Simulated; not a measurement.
## CdS (Hawleyite): gap against volume, fitted and tested on a withheld row

System: CdS (Hawleyite), 1 Cd and 1 S in the cell, space group F-43m. From the study “CdS (Hawleyite): band edges against volume”.

Method: DFT LDA, scalar-relativistic, plane waves, PAW. Settings shared by all rows: cutoff 420 eV, 8×8×8 k-mesh, Gaussian occupations, smearing width 0.01 eV. A parabola through the 4 points from -3.5 to 4.9 GPa with the conduction minimum at Γ gives a gap of 0.95 eV and a slope of 31 meV/GPa at zero pressure. Semilocal functionals usually give gaps that are too small, and light masses that are too light along with them. Spin–orbit coupling is left out, which can shift and split bands of the heavier elements.

Each row is one run; the cell is scaled evenly and the fractional positions agree within 0.0002.

Results; the value marked ? is withheld (times on 4 threads of Arm Neoverse V2, shared host):

```
volume (Å³/atom)  gap (eV)   time
          20.268    1.2543  1.8 s
           21.46    1.1538    2 s
          22.414    1.0714    2 s
          23.129    1.0091  1.9 s
           24.56    0.8852  2.1 s
          25.275         ?  2.2 s
```

Fit the rows given and predict the gap at volume = 25.275 Å³/atom.

**Law.** While the same band edges bound the gap, it moves smoothly with the deformation; a parabola in u = ln(V/23.129) holds the slope and its change. In symbols, E_g = c0 + c1 u + c2 u², with gap in eV.

**Fit.** Least squares on 5 rows gives c0 = 1.00954, c1 = -2.00557 and c2 = -1.14053.

```
volume (Å³/atom)          u  computed      fit  computed − fit
          20.268   -0.13204    1.2543  1.25448        -0.00018
           21.46  -0.074897    1.1538  1.15335         0.00045
          22.414  -0.031401    1.0714  1.07139         0.00001
          23.129          0    1.0091  1.00954        -0.00044
           24.56   0.060032    0.8852  0.88503         0.00017
```

The slope at u = 0 is -2.01 eV per unit of ln V, the volume deformation potential of the gap.

**Prediction.** At volume = 25.275 Å³/atom, u = 0.088729, so the law predicts 0.82261 eV. The computed value is 0.8240 eV, 0.00139 above the prediction (0.2 % of it). The row lies beyond the fitted rows, so this is an extrapolation. The miss is 4.6 times the rms residual of the fit, 0.00030.

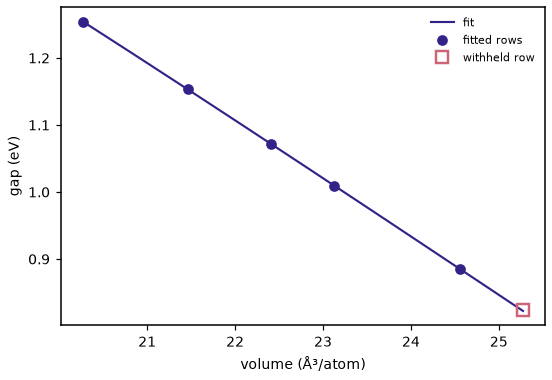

The rows, the fitted law and the withheld row.

[Launcher and loader lines and one remark on files are left out of these logs.]

[Logs are printed without paths, hosts, clocks, repeated set-up lines and the standing remarks that a program may print on its own settings, such as how far it seeks lower states.]

[Hosts, paths, dates, database ids (printed as entryN), source tags and the programs' standing remarks are cut or masked in the printed files.]
